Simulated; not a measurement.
**Second-order optical response of SiSO (model structure)**

Aim: the second-order susceptibility of SiSO (model structure), which has no centre of inversion. The structure is a model built here, which may or may not match a known phase. It was built so: All C replaced by Si in the R3m structure of CSO.

Method: DFT, PBE, plane-wave PAW, default files, scalar-relativistic, independent-particle optical response without local fields.

## (1) Set-up

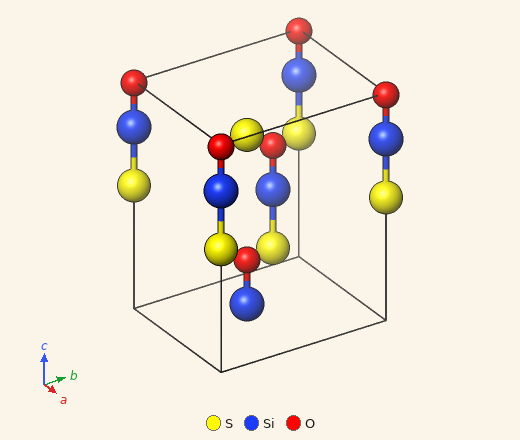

The starting structure, seen slightly off an axis (sulfur yellow, silicon blue, oxygen red). This picture shows the conventional cell, with its axes. Bonds to atoms that aren't drawn are left out. Some periodic images of atoms are drawn too.

## (2) Relaxation

Spectra hang on bond lengths, so the cell is first brought to its minimum.

This step: DFT, PBE, plane-wave PAW, default files, scalar-relativistic, relaxation.

Input file input.yaml:

```yaml
crystal:
  lattice:
    - [3.71407265, 2.14432084, 2.28157977]
    - [-3.71407265, 2.14432084, 2.28157977]
    - [0.0, -4.28864168, 2.28157977]
  atoms:
    - { symbol: S, position: [0.541004, 0.541004, 0.541004] }
    - { symbol: Si, position: [0.797703, 0.797703, 0.797703] }
    - { symbol: O, position: [0.991493, 0.991493, 0.991493] }
kpoints:
  mp_grid: { grid: [5, 5, 5] }
scf:
  occupations: { method: fermi_dirac, width: 0.05 }
hamiltonian:
  xc: pbe
  pseudopotentials: { kind: paw }
output:
  forces: true
  stress: true
relax:
  f_tol: 0.02
  max_steps: 50
  cell: {}
```

Command:

```
$ dft run input.yaml --threads 2 --pin off --max-ram 5120MiB --backend cpu --events-out ev --progress --plain --runs-dir out
```

Numbers of over 12 decimals in the logs are rounded to 6 here.

Output:

```text
Engine: dft, aarch64-unknown-linux-gnu
Pseudopotentials: kind: paw
Pseudopotential: S, paw, valence charge 6, recommended cutoff 420 eV (normal), S.paw
Pseudopotential: Si, paw, valence charge 4, recommended cutoff 420 eV (normal), Si.paw
Pseudopotential: O, paw, valence charge 6, recommended cutoff 420 eV (normal), O.paw
Functional definition: PBE
  parameter kappa = 0.804
[...]
F+E_penalty+E_count = -2104.62710993 eV   max|allowed force component| = 3.571e-3 eV/Å   (the final SCF, on the basis selected at the relaxed cell)
  cell:  # Å, volume = 40.6989 Å³
    - [2.203481, 1.272180, 2.419766]
    - [-2.203481, 1.272180, 2.419766]
    - [1.291027244092423e-16, -2.544361, 2.419766]
  atoms:
    - { symbol: S, position: [0.499901, 0.499901, 0.499901] }
    - { symbol: Si, position: [0.805225, 0.805225, 0.805225] }
    - { symbol: O, position: [1.025074, 1.025074, 1.025074] }
[key lines of the parts left out:]
SCF converged after 8 iterations
Free energy (F): -2104.627110 eV
Fermi energy:    8.039759 eV
P = ⅓ Tr σ = 0.0092 GPa (0.092 kbar)
```

The job ended after 32 s (2 threads of Arm Neoverse V1, shared host; peak memory 0.37 GiB).

Step by step (22 of 24):

```csv
step,energy less that of the first step (eV),largest force component (eV/Å),pressure (GPa),volume (Å³)
1,0.0000,19.4996,19.30,109.03
2,-1.9264,7.0342,5.41,106.25
3,-2.2100,2.5131,1.18,106.41
4,-2.2776,0.4935,-0.23,100.72
5,-2.3107,0.4267,-0.84,92.94
6,-2.3631,0.9151,-1.12,81.38
8,-2.4808,0.8413,-0.55,62.02
9,-2.5314,0.2712,-1.06,54.37
10,-2.4586,2.2746,7.55,47.36
11,-2.5576,0.0541,-0.29,51.35
12,-2.5854,0.5640,-0.74,48.21
13,-2.6442,0.8024,2.45,43.61
14,-2.6694,1.1280,3.26,37.77
15,-2.5791,2.0718,-7.92,44.20
16,-2.7182,0.3305,0.24,39.85
17,-2.6846,1.3865,4.91,41.27
19,-2.7326,0.0673,0.18,40.68
20,-2.7331,0.0223,0.12,40.83
21,-2.7331,0.0044,-0.02,40.86
22*,-2.7275,0.0039,-0.20,40.86
23,-2.7279,0.0036,0.02,40.70
24*,-2.7276,0.0036,0.01,40.70
```

Relaxation steps marked * repeat the geometry before them on a plane-wave basis chosen anew for their cell, so energy and pressure can jump there. Other such steps can lie between the rows shown. Relaxation steps 10, 15, 17 were tried and not accepted.

Forces are held to the 6 operations that the run works with; a distortion that breaks them can't arise in this run.

```csv
cell as run,before,after,change
a (Å),4.858,3.511,-27.7 %
b (Å),4.858,3.511,-27.7 %
c (Å),4.858,3.511,-27.7 %
α (°),99.74,77.74,-22.1 %
β (°),99.74,77.74,-22.1 %
γ (°),99.74,77.74,-22.1 %
volume (Å³/atom),36.34,13.57,-62.7 %
```

The atoms that moved most (Å, as changes of fractional coordinates times the final cell):

```csv
atom,dx,dy,dz,length
S1,0.000,0.000,-0.298,0.298
O3,0.000,0.000,0.244,0.244
Si2,0.000,0.000,0.055,0.055
```

The relaxed structure:

```
S Si O
1.0
     2.20348    1.27218    2.41977
    -2.20348    1.27218    2.41977
     0.00000   -2.54436    2.41977
S Si O
1 1 1
Direct
  0.49990 0.49990 0.49990
  0.80523 0.80523 0.80523
  0.02507 0.02507 0.02507
```

The relaxation ends with a largest force component of 0.0036 eV/Å and a pressure of 0.01 GPa.

## (3) Ground state and bands

First the ground state: is it a metal or has it a gap?

This step: DFT, PBE, plane-wave PAW, default files, scalar-relativistic, ground state.

Input file input.yaml:

```yaml
crystal:
  lattice:
    - [2.2034810369, 1.2721803698, 2.4197662314]
    - [-2.2034810369, 1.2721803698, 2.4197662314]
    - [0.0, -2.5443607396, 2.4197662314]
  atoms:
    - { symbol: S, position: [0.4999006661, 0.4999006661, 0.4999006661] }
    - { symbol: Si, position: [0.8052251299, 0.8052251299, 0.8052251299] }
    - { symbol: O, position: [1.025074204, 1.025074204, 1.025074204] }
kpoints:
  mp_grid: { grid: [7, 7, 7] }
  band_path:
    path:
      - [[0.0, 0.0, 0.0], [0.5, 0.0, 0.0], [0.5, 0.35093864, -0.35093864]]
      - [[0.64906136, 0.5, 0.35093864], [0.5, 0.5, 0.5], [0.0, 0.0, 0.0], [0.42546932, 0.0, -0.42546932]]
      - [[0.57453068, 0.42546932, 0.0], [0.5, 0.5, 0.0], [0.57453068, 0.57453068, 0.35093864], [0.5, 0.5, 0.5]]
      - [[0.5, 0.0, 0.0], [0.64906136, 0.42546932, 0.42546932]]
    npoints: 7
scf:
  occupations: { method: fermi_dirac, width: 0.05 }
  n_extra_bands: 7
hamiltonian:
  xc: pbe
  pseudopotentials: { kind: paw }
output:
  forces: true
  stress: true
  populations: true
  write_bands: true
```

Output:

```text
[...]
Crystal: 3 atoms, lattice volume = 40.699 Å³
Basis set: ecut = 420 eV, 789 PW (Γ), exchange–correlation on 48×48×48 points (8 copies of the dense FFT grid, shifted against one another)
Bands: 15, of which v1, the nominal top of the filled ones, is band 8 counted from 1 (7 counted from 0)
[...]
k-points: 44 of 343 (time reversal used)
[...]
SCF 1 converged in 6 iterations: F = -2104.632044 eV  dr2 = 4.60e-9
[...]
SCF converged after 6 iterations
Free energy (F): -2104.632044 eV
[...]
Fermi energy:    8.044319 eV
[...]
```

Wall time 3 s (2 threads); peak memory 0.32 GiB.

This step gave:

- free energy: -2104.6320 eV
- Fermi energy: 8.044 eV
- gap by band count: 1.175 eV
- electrons: 16
- symmetry operations: 6
- pressure: 0.002218 GPa
- volume: 40.70 Å³
- gap on the path: 1.211 eV
- least direct gap on the path: 1.233 eV

There is a gap, 1.21 eV on the path. The cell is left with a pressure of 0.0 GPa and forces up to 0.01 eV/Å after its relaxation.

## (4) Spectrum

The spectrum is a sum over vertical transitions between filled and empty bands at the fixed density, so many empty bands are needed.

This step: DFT, PBE, plane-wave PAW, default files, scalar-relativistic, independent-particle optical response without local fields.

input.yaml, the sections that differ from step 3:

```yaml
kpoints:
  mp_grid: { grid: [7, 7, 7] }
scf:
  occupations: { method: fixed }
output:
  optics:
    e_range: [0, 20]
    de: 0.05
    sigma: 0.1
    nscf_kmesh: { grid: [9, 9, 9] }
    bands: auto
# crystal, hamiltonian: as in step 3
```

Output:

```text
[...]
Crystal: 3 atoms, lattice volume = 40.699 Å³
Basis set: ecut = 420 eV, 789 PW (Γ)
Bands: 12, of which v1, the nominal top of the filled ones, is band 8 counted from 1 (7 counted from 0)
Symmetry: 6 space group operations
[...]
k-points: 44 of 343 (time reversal used)
[...]
SCF iter   1: F=—  HF=-2104.635194 eV  |F-HF|=—  |Δ(HF+E_count)|=         —  Δρ=6.15e-3  dr2=1.76e-2  ethr=1.77e-3  ⟨swp⟩=4.7  Hψ=3082  notcnv=0  defer=82
[...]
SCF iter   9: F=-2104.632108 eV  HF=-2104.632108 eV  |F-HF|=2.27e-12  |Δ(HF+E_count)|=  1.36e-10  Δρ=1.65e-7  dr2=8.08e-12  ethr=1.00e-12  ⟨swp⟩=4.0  Hψ=2230  notcnv=0
SCF 1 converged in 9 iterations: F = -2104.632108 eV  dr2 = 8.08e-12
[...]
NSCF: frozen V_eff on 85 k-points
[...]
output.optics: what the bands over the 40 summed would add to eps1, eps2 and the energy-loss function is held between a lower and an upper bound (6 Lanczos steps). eps1, eps2 and their loss function (loss_summed_bands) are given on every row as the summed bands alone make them. Along an axis, on a row where the two bounds hold the loss function to about 1 % of the greater of itself and 0.5 % of |1/eps|, its cell (loss_completed) is given, with the completed eps1 and eps2 that it is formed of (a cell that is left empty reads nan in the table and null in the record). The two bounds hold it so along every axis on all 401 rows up to 20.000 eV. [rest of the remark cut]
SCF converged after 9 iterations
Free energy (F): -2104.632108 eV
[...]
Internal energy: -2104.632108 eV  (E = F + TS)
E sigma→0 (E₀):  -2104.632108 eV
Fermi energy:    7.396967 eV
[...]
--- Band table (eV; the first three rows and the last of 44) ---
  k-point 0: bands = [... 4 lower, 3.5094, 5.1433, 7.3394, 7.3394, 8.5719, 9.2980, 9.2980, 15.8605]
  k-point 1: bands = [... 4 lower, 3.6346, 4.7628, 6.8075, 7.0567, 9.3343, 9.5256, 10.2840, 15.6037]
  k-point 2: bands = [... 4 lower, 4.0086, 4.4980, 6.1762, 6.3404, 10.0995, 10.1536, 12.1852, 15.5262]
  k-point 43: bands = [... 4 lower, 2.5954, 3.1426, 4.7483, 5.2928, 9.7825, 13.4681, 13.7743, 18.3096]
```

It took 54 s on 2 threads; peak memory 0.7 GiB.

The column dr2 measures how far the density is from self-consistency, as an energy; F and HF (Harris–Foulkes) agree once it is small.

Numbers from this step:

```
electronic dielectric constant ε∞, mean over x, y and z (by symmetry where fewer were run)                                                          : 10.78
absorption onset, first axis (α over 10⁴ cm⁻¹, or the direct gap if that lies higher)                                                               : 1.233 eV
main peak of Im epsilon, first axis                                                                                                                 : 5.911 eV
photocurrent from vertical transitions in a film 500 nm thick on a perfect mirror (two passes), AM1.5G, no front reflection, all carriers collected : 38.11 mA/cm²
least direct gap on the mesh                                                                                                                        : 1.233 eV
bands summed                                                                                                                                        : 40
spectra valid up to                                                                                                                                 : 38.00 eV
program's estimate of the k-sum error in Im epsilon                                                                                                 : 0.04 %
electrons in the f-sum                                                                                                                              : 12.20
```

The Im ε has structure finer than the step of the table below, so its rows give means over 1 eV, whole bins alone (the curve runs from 0 to 20 eV). Peaks (eV: height): E ∥ x or y 3.2: 10.9, 4.8: 10.5, 5.9: 10.9, 7.3: 8.60; E ∥ z 4.8: 8.71, 6.2: 24.6, 9.8: 7.98.

The Im ε by photon energy; means over each step:

```csv
photon energy (eV),E ∥ x or y,E ∥ z
1,0.921,0.00602
2,7.51,1.72
3,9.92,5.31
4,7.70,6.67
5,8.30,7.79
6,9.84,20.4
7,7.46,6.56
8,5.12,4.05
9,3.85,4.16
10,3.60,6.31
11,2.83,3.08
12,2.45,2.10
13,1.92,1.52
14,1.40,1.10
15,1.04,0.844
16,0.840,0.767
17,0.702,0.647
18,0.654,0.572
19,0.535,0.626
```

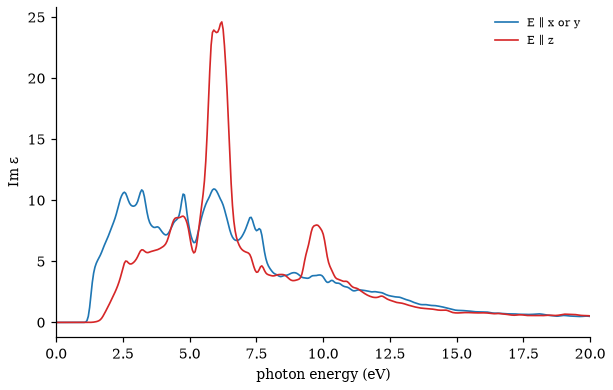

Im ε against photon energy.

## (5) Second-order susceptibility

The static χ(2) follows from first-order wave functions by the 2n+1 theorem, local fields included.

This step: DFT, PBE, plane-wave PAW, default files, scalar-relativistic, static second-order response by perturbation theory.

input.yaml, as its differences from that of step 4:

```diff
@@ -16,8 +16,3 @@
   pseudopotentials: { kind: paw }
-output:
-  optics:
-    e_range: [0, 20]
-    de: 0.05
-    sigma: 0.1
-    nscf_kmesh: { grid: [9, 9, 9] }
-    bands: auto
+dielectric:
+  raman: true
```

Output:

```text
[...]
Crystal: 3 atoms, lattice volume = 40.699 Å³
Basis set: ecut = 420 eV, 789 PW (Γ), exchange–correlation on 48×48×48 points (8 copies of the dense FFT grid, shifted against one another)
Bands: 12, of which v1, the nominal top of the filled ones, is band 8 counted from 1 (7 counted from 0)
[...]
k-points: 100 of 343 (irreducible under 2 space group operations, time reversal used)
[...]
SCF 1 converged in 9 iterations: F = -2104.632044 eV  dr2 = 8.41e-12
[...]
DFPT response loops at Γ: preconditioner auto → none (the input reference at scf.mixing.eps_inf says where Resta's filter doesn't serve); β = 0.50; Broyden in place of MSR1
[...]
Bands: 9, of which v1, the nominal top of the filled ones, is band 8 counted from 1 (7 counted from 0)
k-points: 110
[...]
SCF 1 converged in 7 iterations: F = -2104.633116 eV  dr2 = 6.91e-12
[...]
SCF converged after 9 iterations
Free energy (F): -2104.632044 eV
[...]
Fermi energy:    7.396974 eV
[...]
ε∞ (high-frequency dielectric tensor):
[...]
solved inside a basis spanned on kpoints, on 10×10×10 k-points transformed towards the longest dipole: ε∞ is read to err by 5.3e-2, Z* by 5.2e-2 e (field_mesh: kpoints solves on kpoints); Z* is corrected for what the basis lacks
[...]
```

Wall time 1.8 min (2 threads); peak memory 0.81 GiB.

Numbers from this step:

```
largest chi(2) component at low energy : 168.1 pm/V
```

Static second-order susceptibility; symmetry ties some of these components together. Chi2, by row:

```csv
component,χ(2) (pm/V),d (pm/V)
xxy,168.1,84.03
xxz,143.1,71.57
yyy,-168.1,-84.03
yyz,143.1,71.57
zzz,37.4,18.7
```

## (6) Results

```yaml
gap_on_the_path: 1.21 eV
least_direct_gap_on_the_path: 1.23 eV
electronic_dielectric_constant_eps_infinity_mean_over_x_y_and_z_by_symmetry_where_fewer_were_run_independent_particles: 10.8
absorption_onset_first_axis_alpha_over_1e4_cm_minus1_or_the_direct_gap_if_that_lies_higher: 1.23 eV
main_peak_of_im_epsilon_first_axis: 5.91 eV
photocurrent_from_vertical_transitions_in_a_film_500_nm_thick_on_a_perfect_mirror_two_passes_am1p5g_no_front_reflection_all_carriers_collected: 38.1 mA/cm²
largest_chi_2_component_at_low_energy_second_order_susceptibility: 168 pm/V
```

In words: The largest component at low energy is 168 pm/V. In the base spectrum excitons and phonon-assisted transitions are missing, and so are local fields; PBE gaps are as a rule too small, which pulls the onset down and ε∞ up. In the base run ε includes the program's bounded estimate of what the bands above those summed add.

[Logs are printed without paths, hosts, clocks, repeated set-up lines and the standing remarks that a program may print on its own settings, such as how far it seeks lower states.]

[Hosts, paths, dates, database ids (printed as entryN), source tags and the programs' standing remarks are cut or masked in the printed files.]
